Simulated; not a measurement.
# V_Mg-V_O in MgO (Fm-3m): charge-transition levels and formation energies

Wanted: the transition levels of a complex in MgO (Fm-3m), from a cell of 54 host atoms with 1 Mg and 1 O taken out.

Method: place-levels on r2SCAN runs: charge-transition levels and formation energies with image-charge correction and potential alignment at the atomic sites.

**Measured values to reproduce.**

For MgO, rocksalt (bulk crystal), “Electronic structure of alkaline earth and post-transition metal oxides” (2009, arxiv:0908.1581) quotes earlier work: band gap (literature experimental gap) 7.83 eV [Literature value based on experiment; other listed experimental values range from 7.7 to …].

### Step 1. Set-up

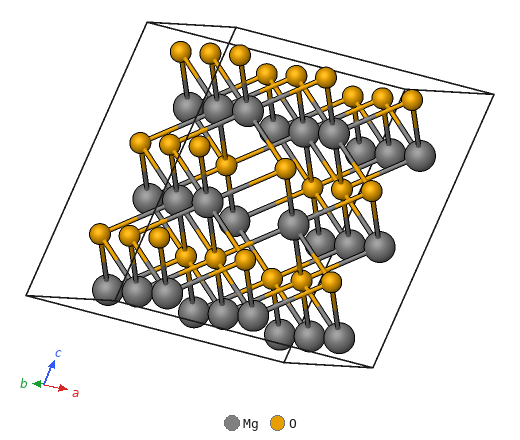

The cell as given, from a free direction (magnesium grey, oxygen orange).

The cell holds 52 atoms: 26 Mg and 26 O. Its edges and angles: a = 8.919 Å, b = 8.919 Å, c = 8.919 Å, α = 60.0°, β = 60.0°, γ = 60.0°. It derives from MgO (space group Fm-3m). Nearest the centre at fractional (0.583, 0.583, 0.417): O31 at 2.35 Å, O43 at 2.35 Å, Mg34 at 2.35 Å, Mg32 at 2.35 Å, Mg46 at 2.35 Å, Mg44 at 2.35 Å, O33 at 2.35 Å, O45 at 2.35 Å.

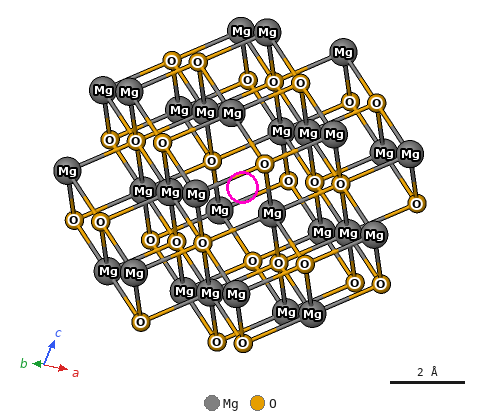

The atoms within 5 Å of the centre. A ring marks the centre wherever it is empty.

The host's dielectric constants go in as inputs: 3.23 for the electrons alone, 10.09 with the ions, from a response run on this crystal (DFPT, PBEsol) at that run's own cell.

The cell's shortest repeat is 8.9 Å.

### Step 2. The runs of each charge state

Levels follow from differences of total energies between charge states, each relaxed by itself.

Random displacements of about 0.05 Å break the site symmetry at the start, so that the relaxation can reach a distorted minimum if there is one. Forces are taken at one point at (¼, ¼, ¼). The cell holds 1 electron more than the neutral one, with a uniform background that keeps it neutral on the whole. The electron count is odd, so at least one spin is unpaired; this run locks the moment at 1 μB.

The sampling was tested on the host first: at the k-points planned (1x1x1 shifted 0.25 0.25 0.25) its energy lies 0.020 eV an atom from the dense-mesh value, under the bound of 0.02 eV set for this test; that bounds the host's error, not the defect's.

One state's input; the others differ in charge, spin, start and seed, and in occupations where the table says so.

Input file qm1_M1.relax/input.yaml:

```yaml
crystal:
  lattice:
    - [0.0, 6.30659265, 6.30659265]
    - [6.30659265, 0.0, 6.30659265]
    - [6.30659265, 6.30659265, 0.0]
  atoms:
    - { symbol: Mg, position: [0.0, 0.0, 0.0] }
    - { symbol: O, position: [0.16666667, 0.16666667, 0.16666667] }
[... 6 atom lines left out ...]
    - { symbol: Mg, position: [0.0, 0.33333333, 0.33333333] }
[... 6 atom lines left out ...]
    - { symbol: O, position: [0.16666667, 0.83333333, 0.5] }
[... 4 atom lines left out ...]
    - { symbol: Mg, position: [0.33333333, 0.0, 0.33333333] }
    - { symbol: O, position: [0.5, 0.16666667, 0.5] }
[... 1 atom line left out ...]
    - { symbol: O, position: [0.5, 0.16666667, 0.83333333] }
[... 1 atom line left out ...]
    - { symbol: O, position: [0.5, 0.5, 0.16666667] }
[... 1 atom line left out ...]
    - { symbol: Mg, position: [0.33333333, 0.33333333, 0.66666667] }
    - { symbol: O, position: [0.5, 0.5, 0.83333333] }
[... 1 atom line left out ...]
    - { symbol: O, position: [0.5, 0.83333333, 0.16666667] }
    - { symbol: Mg, position: [0.33333333, 0.66666667, 0.33333333] }
    - { symbol: O, position: [0.5, 0.83333333, 0.5] }
    - { symbol: Mg, position: [0.33333333, 0.66666667, 0.66666667] }
[... 4 atom lines left out ...]
    - { symbol: O, position: [0.83333333, 0.16666667, 0.5] }
[... 3 atom lines left out ...]
    - { symbol: O, position: [0.83333333, 0.5, 0.16666667] }
    - { symbol: Mg, position: [0.66666667, 0.33333333, 0.33333333] }
    - { symbol: O, position: [0.83333333, 0.5, 0.5] }
    - { symbol: Mg, position: [0.66666667, 0.33333333, 0.66666667] }
[... 1 atom line left out ...]
    - { symbol: Mg, position: [0.66666667, 0.66666667, 0.0] }
    - { symbol: O, position: [0.83333333, 0.83333333, 0.16666667] }
[... 1 atom line left out ...]
    - { symbol: Mg, position: [0.66666667, 0.66666667, 0.66666667] }
    - { symbol: O, position: [0.83333333, 0.83333333, 0.83333333] }
  host:
    repeats: [3, 3, 3]
    atoms:
      - { symbol: Mg, position: [0.0, 0.0, 0.0] }
      - { symbol: O, position: [0.5, 0.5, 0.5] }
total_charge: -1
basis:
  ecutwfc: 500
  xc_grid: 2
hamiltonian:
  xc: r2scan
kpoints:
  mp_grid: { grid: [1, 1, 1], shift: [0.25, 0.25, 0.25] }
magnetization:
  spin_polarized: true
  initial_magnetization: 1
  spin_locking: { lock_magnetization: hard }
scf:
  occupations: { method: fixed }
  max_iter: 80
output:
  forces: true
  charged_corrections:
    epsilon: 3.23
    static_epsilon: 10.09
    defect_position: [0.583333, 0.583333, 0.416667]
relax:
  f_tol: 0.02
  max_steps: 80
  random_displacement: { amplitude: 0.05, seed: 3367 }
checkpoint:
  write: "../qm1_M1.relax.run"
  compress: false
  write_wavefunctions: true
  write_every: 100000
```

The run is started by

```console
$ dft run input.yaml --threads 4 --pin off --max-ram 7536MiB --backend cpu --events-out ev --progress --plain --runs-dir out
```

The relaxed structure is kept and the sampling changed to a 2×2×2 shifted mesh.

The run of this state that the levels use, under r2SCAN:

Input file qm1_M1.point/input.yaml:

```yaml
crystal:
  checkpoint: "../qm1_M1.relax.run"
  host: checkpoint
total_charge: -1
basis:
  ecutwfc: 500
  xc_grid: 2
hamiltonian:
  xc: r2scan
kpoints:
  mp_grid: { grid: [2, 2, 2], shift: [0.5, 0.5, 0.5] }
magnetization:
  spin_polarized: true
  initial_magnetization: 1
  spin_locking: { lock_magnetization: hard }
scf:
  occupations: { method: fermi_dirac, width: 0.01 }
  max_iter: 80
output:
  forces: true
  eigenvalues: true
  charged_corrections:
    epsilon: 3.23
    static_epsilon: 10.09
    defect_position: [0.583333, 0.583333, 0.416667]
  eigenstates: { localisation: true }
  populations: true
  efg: {}
  band_densities: [{ bands: [v1, v1] }, { bands: [c1, c1] }]
  write_density: true
  write_potential: true
  volumetric_format: npy
checkpoint:
  read: "../qm1_M1.relax.run"
  write: "../qm1_M1.point.run"
  compress: false
  write_wavefunctions: false
  write_every: 100000
```

Relaxations under r2SCAN at one point at (¼, ¼, ¼); times on 4 threads of Arm Neoverse V2, shared host:

| charge | moment (μB) | occupations | outcome | steps | largest displacement against the far atoms (Å) | time |
| --- | --- | --- | --- | --- | --- | --- |
| −1 | 1 | fixed | converged | 4 | 0.13 | 1.7 min |
| 0 | 0 | fixed | converged | 5 | 0.19 | 48 s |
| 0 | 2 | fixed | converged | 6 | 0.13 | 4.4 min |
| +1 | 1 | fixed | converged | 7 | 0.19 | 4.4 min |

Single points under r2SCAN at a 2×2×2 shifted mesh; times on 4 threads of Arm Neoverse V2, shared host:

| charge | moment (μB) | occupations | outcome | time |
| --- | --- | --- | --- | --- |
| −1 | 1 | fermi-dirac | converged | 2.1 min |
| 0 | 0 | fermi-dirac | converged | 48 s |
| 0 | 2 | fermi-dirac | converged | 4.1 min |
| +1 | 1 | fermi-dirac | converged | 2.9 min |

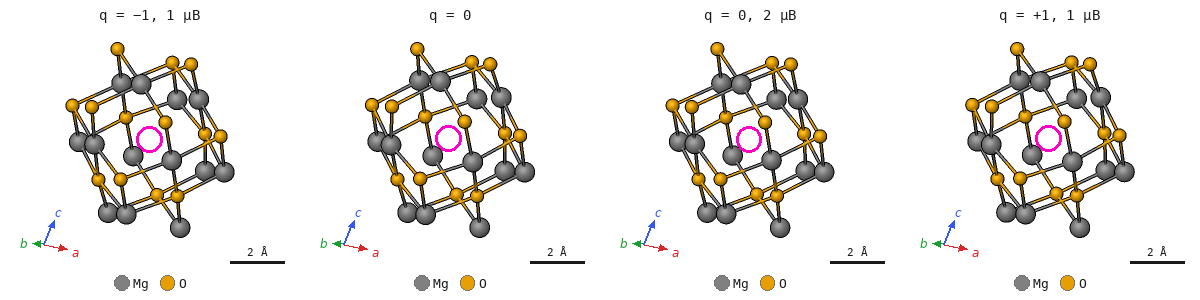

The structures near the centre after relaxation with r2SCAN, by charge. A ring marks the centre wherever it is empty.

Distances (Å) from the ideal centre to the nearest atoms after relaxation with r2SCAN:

| charge | moment (μB) | 1. | 2. | 3. | 4. | 5. | 6. |
| --- | --- | --- | --- | --- | --- | --- | --- |
| −1 | 1 | Mg 2.40 | Mg 2.40 | Mg 2.41 | Mg 2.41 | O 2.45 | O 2.46 |
| 0 | 0 | O 2.45 | O 2.45 | O 2.46 | O 2.46 | Mg 2.49 | Mg 2.50 |
| 0 | 2 | Mg 2.39 | Mg 2.40 | Mg 2.40 | Mg 2.41 | O 2.45 | O 2.45 |
| +1 | 1 | O 2.45 | O 2.45 | O 2.45 | O 2.46 | Mg 2.49 | Mg 2.49 |

### Step 3. place-levels, r2SCAN

A charged cell interacts with its images and the background, and its potential has another zero than the host's. place-levels removes the first by a point-charge model, screened by the static dielectric constant since the ions have relaxed around the charge, and the second by comparing potentials at atoms far from the defect.

The host is a run of the defect-free crystal in the same cutoffs, grids and k-points, so that basis and sampling errors cancel in part in the differences. The host is run in a cell of 2 atoms on a matching mesh. Its band edges are searched through the zone by a band path, so the gap is smaller than, or equal to, that on the mesh. Chemical potentials are energies per atom of Mg (hcp) and O (O2 molecule), run with the same functional and cutoff.

Input file levels.point.yaml:

```yaml
host:
  run: host.point.run
states: [qm1_M1.point.run, q0.point.run, q0_M2.point.run, qp1_M1.point.run]
geometry_from:
  qm1_M1.point.run: qm1_M1.relax.run
  q0.point.run: q0.relax.run
  q0_M2.point.run: q0_M2.relax.run
  qp1_M1.point.run: qp1_M1.relax.run
chemical_potentials:
  Mg:
    energy: -1926.408907
    dataset: "<sha256 of the dataset>"
  O:
    energy: -565.983079
    dataset: "<sha256 of the dataset>"
epsilon: 3.23
static_epsilon: 10.09
vertical:
  - { from: qm1_M1.point.run, to: qm1_M1.point_neutral.run }
  - { from: qp1_M1.point.run, to: qp1_M1.point_neutral.run }
```

The run is started by

```console
$ dft place-levels levels.point.yaml -- --threads 4 --pin off --max-ram 7536MiB
```

Numbers of over 12 decimals in the logs are rounded to 6 here.

The log of the run:

```text
[... repeated set-up lines and file paths are left out, and long positions are rounded to six places ...]
(+1/0) 0.011 eV beneath the valence edge (-0.043 eV without the band-filling correction), in the valence band
(0/-1) 3.032 eV above the valence edge, 2.652 eV under the conduction edge
formation energy of charge +1: +10.162 eV with the Fermi level at the valence edge
formation energy of charge 0: +10.151 eV with the Fermi level at the valence edge
formation energy of charge -1: +13.184 eV with the Fermi level at the valence edge
vertical -1 to 0: no energy, since no alignment is typed
  the change from vertical[0].from (qm1_M1.point.run) to vertical[0].to (qm1_M1.point_neutral.run): by its potential at epsilon 3.23 it stands at 0.478 0.479 0.521, with an rms radius of about 1.0 Å (0.6 0.6 0.6 Å across the planes of the cell's vectors); [...]
vertical +1 to 0: no energy, since no alignment is typed
  the change from vertical[1].from (qp1_M1.point.run) to vertical[1].to (qp1_M1.point_neutral.run): by its potential at epsilon 3.23 it stands at 0.821 0.819 0.217, with an rms radius of about 2.6 Å (1.4 1.4 1.7 Å across the planes of the cell's vectors); [...]
  edges by r2scan, gap 5.684 eV; the host is sampled to repeats of 17.84 Å
  the defect's cells are sampled to repeats of 17.84 Å, like sampling
  charge +1: -64960.2438 eV with its correction of -0.321 eV, at epsilon 10.09, aligned at sites: -0.5799 eV, mean over 10 atomic sites at or beyond 4.46 Å from the defect at [0.5833, 0.5833, 0.4167], with +0.000000 for the charge's moments and without [...]
  states[3] (qp1_M1.point.run): levels filled in part (TS 0.004 eV): its energy is of no whole electron's
  charge 0: +0.000 eV for its dipole among its images, +5.335 omitted
  charge -1: -64941.6828 eV with its correction of +0.757 eV, at epsilon 10.09, aligned at sites: -0.4980 eV, mean over 10 atomic sites at or beyond 4.46 Å from the defect at [0.5833, 0.5833, 0.4167], with +0.000000 for the charge's moments and without [...]
  charge 0: states[2] (q0_M2.point.run) stands 2.665 eV higher, with a moment of 2.00 μB against 0.00
  states[2] (q0_M2.point.run): levels filled in part (TS 0.005 eV): its energy is of no whole electron's
  of states[3] (qp1_M1.point.run): it parts from the run at its places by a charge that spreads by about 1.7 Å along one vector (1.3 Å or more is wide), by its potential at epsilon 3.23, taken for that of held ions (one typed too small widens it), where the [...]
  of states[1] (q0.point.run): its alignment with the host at atomic sites is doubtful: the cell is too small to show whether the defect's potential has decayed: take a larger one; [...]
  of states[0] (qm1_M1.point.run): its alignment with the host at atomic sites is doubtful: the cell is too small to show whether the defect's potential has decayed: take a larger one; [...]
  of states[2] (q0_M2.point.run): its alignment with the host at atomic sites is doubtful: the cell is too small to show whether the defect's potential has decayed: take a larger one; [...]
  of vertical[0].from (qm1_M1.point.run): stability_check_not_made
  vertical[1].from (qp1_M1.point.run): levels filled in part (TS 0.004 eV): its energy is of no whole electron's
  of vertical[1].from (qp1_M1.point.run): stability_check_not_made; [...]
```

The job ended after 0.33 s (4 threads of Arm Neoverse V2, shared host).

Under r2SCAN the gap is 5.68 eV, (+1/0) -0.01 (outside the gap) (with band filling), (0/−1) 3.03 eV.

Levels between the charges placed, in eV above the valence top:

|  | gap (eV) | (+1/0) | (0/−1) |
| --- | --- | --- | --- |
| r2SCAN | 5.68 | -0.01 | 3.03 |

Corrections by state:

| charge | moment (μB) | image terms and alignment (eV) | band filling (eV) | ε used | over the lowest of its charge, as the program ranks them, band filling apart (eV) |
| --- | --- | --- | --- | --- | --- |
| +1 | 1.0 | -0.321 | -0.032 | 10.09 | 0.000 |
| 0 | 0.0 | 0.000 | - | - | 0.000 |
| −1 | 1.0 | 0.757 | - | 10.09 | 0.000 |
| 0 | 2.0 | 0.000 | - | - | 2.665 |

The charged structures listed were also run neutral, and place-levels reads from each pair, by the potential or the spins, how wide the charge is by which they differ; that can be the carrier of either run.

| charge | rms radius (Å) | spread where it is widest against the cell (Å) | wide from (Å) | reading |
| --- | --- | --- | --- | --- |
| +1 | 2.6 | 1.71 | 1.26 | wide |
| −1 | 1.0 | 0.59 | 1.26 | narrow |

The neutral runs of these pairs need not share the spin of the lowest neutral state, and very wide values only mean spread over the cell.

From the program's caveats on the states, each cut to its opening words:

- charge +1 (1 μB): it parts from the run at its places by a charge that spreads by about 1.7 Å along one vector (1.3 Å or more is wide), by its potential at epsilon 3.23, taken [...]
- charge +1 (1 μB): a band-filling correction moves a carrier to the host's band edge, which changes its energy by -0.032 eV
- charge +1 (1 μB), 0, −1 (1 μB), 0 (2 μB): its alignment with the host at atomic sites is doubtful: the cell is too small to show whether the defect's potential has decayed: take a larger one
- charge +1 (1 μB): the host's ions (past the first shell or, of a walk that freed a part, those that it held) aren't shown at rest: they stand up to 0.151 Å off their sites, 0.98 [...]
- charge +1 (1 μB): the far atoms show a dipole or second moment of the defect's charge, for which the correction takes or leaves out 2.586 eV: further moments aren't read, and [...]
- charge +1 (1 μB), −1 (1 μB), 0 (2 μB): flagged: stability check not made
- charge 0: the far atoms show a dipole or second moment of the defect's charge, for which the correction takes or leaves out 5.335 eV: further moments aren't read, and [...]
- charge −1 (1 μB): the far atoms show a dipole or second moment of the defect's charge, for which the correction takes or leaves out 2.848 eV: further moments aren't read, and [...]
- charge 0 (2 μB): the far atoms show a dipole or second moment of the defect's charge, for which the correction takes or leaves out 1.138 eV: further moments aren't read, and [...]
- charge 0 (2 μB): its moments are held at its close (magnetization.spin_locking), by a field of 1.210 eV a Bohr magneton, and its energy and levels are of the state that this [...]

The host's formation energy from the elements is -2.971 eV per atom; it sets how far the chemical potentials can move.

Limit set by the element alone; other compounds of these elements are not counted. Chemical potentials from the elements' reference states: Mg 0.00 eV, O -5.94 eV. Formation energy by charge state (Mg-rich; gap 5.68 eV):

| charge | at valence top (eV) | at conduction bottom (eV) | correction included (eV) |
| --- | --- | --- | --- |
| +1 | 4.22 | 9.90 | -0.35 |
| 0 | 4.21 | 4.21 | 0.00 |
| −1 | 7.24 | 1.56 | 0.76 |

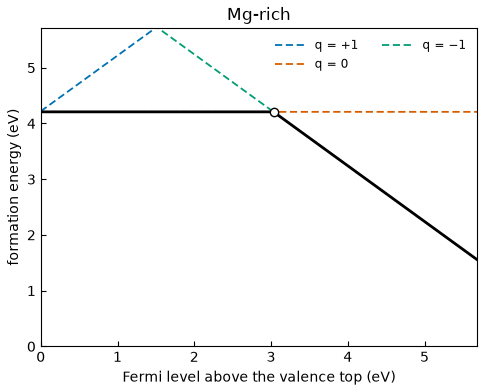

Formation energy against Fermi level; the thick line follows the lowest charge state and circles mark the transition levels.

Limit set by the element alone; other compounds of these elements are not counted. Chemical potentials from the elements' reference states: O 0.00 eV, Mg -5.94 eV. Formation energy by charge state (O-rich; gap 5.68 eV):

| charge | at valence top (eV) | at conduction bottom (eV) | correction included (eV) |
| --- | --- | --- | --- |
| +1 | 4.22 | 9.90 | -0.35 |
| 0 | 4.21 | 4.21 | 0.00 |
| −1 | 7.24 | 1.56 | 0.76 |

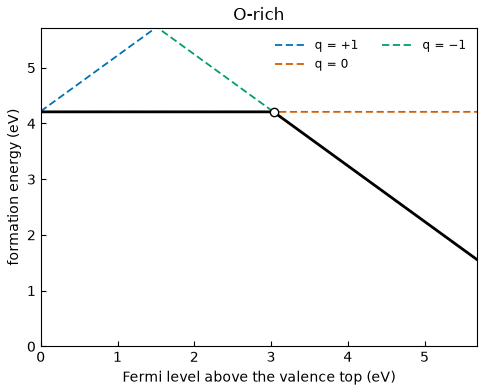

Formation energy against Fermi level; the thick line follows the lowest charge state and circles mark the transition levels.

The charge transition levels (eV, zero at the valence-band top of the host):

|  | conduction bottom | valence top |
| --- | --- | --- |
| V_Mg-V_O | 5.68 | 0.00 |

|  | level | energy (eV) |
| --- | --- | --- |
| V_Mg-V_O | (+1/0) | -0.01 |
| V_Mg-V_O | (0/−1) | 3.03 |

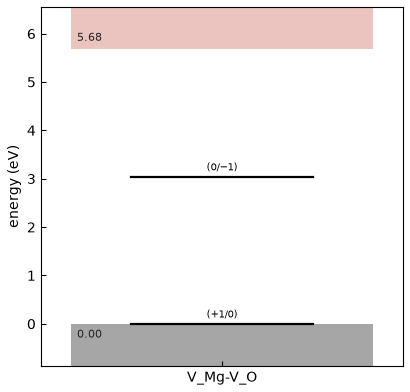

Charge transition levels. Shaded: valence and conduction bands.

### Step 4. The same at the relaxations' own k-points

The relaxations' own energies give the levels at their sampling, for comparison.

Input file levels.relax_mesh.yaml:

```yaml
host:
  run: host.relax.run
states: [qm1_M1.relax.run, q0.relax.run, q0_M2.relax.run, qp1_M1.relax.run]
chemical_potentials:
  Mg:
    energy: -1926.408907
    dataset: "<sha256 of the dataset>"
  O:
    energy: -565.983079
    dataset: "<sha256 of the dataset>"
```

The run is started by

```console
$ dft place-levels levels.relax_mesh.yaml -- --threads 4 --pin off --max-ram 7536MiB
```

The log of the run:

```text
(+1/0) 0.000 eV above the valence edge (-0.004 eV without the band-filling correction), 5.666 eV under the conduction edge
(0/-1) 2.844 eV above the valence edge, 2.822 eV under the conduction edge
formation energy of charge +1: +10.055 eV with the Fermi level at the valence edge
formation energy of charge 0: +10.055 eV with the Fermi level at the valence edge
formation energy of charge -1: +12.899 eV with the Fermi level at the valence edge
  edges by r2scan, gap 5.666 eV; the host is sampled to repeats of 8.92 Å
[... the lines on each state left out ...]
```

Elapsed: 0.12 s, on 4 threads.

Levels between neighbouring charges, in eV above the valence top:

|  | gap (eV) | (+1/0) | (0/−1) |
| --- | --- | --- | --- |
| one point at (¼, ¼, ¼) | 5.67 | 0.00 | 2.84 |
| a 2×2×2 shifted mesh | 5.68 | -0.01 | 3.03 |

Going from one point at (¼, ¼, ¼) to a 2×2×2 shifted mesh moves the levels that carry no band-filling term by up to 0.19 eV and formation energies against the elements by up to 0.28 eV; band-filling terms, which differ between samplings, are in these energies.

(Part 1 of 2 ends here.)

[Logs are printed without paths, hosts, clocks, repeated set-up lines and the standing remarks that a program may print on its own settings, such as how far it seeks lower states.]

[Hosts, paths, dates, database ids (printed as entryN), source tags and the programs' standing remarks are cut or masked in the printed files.]

[Where a table of states has a column of steps, it counts the stored structures, which are thinned; the runs took as many ionic steps or more.]

[A defect's name tells the site on which it was built; relaxed atoms can leave that site.]

[For some hosts the program warned that the k-mesh of the response run may be too coarse for force constants and the static dielectric constant; such warnings are not shown here.]
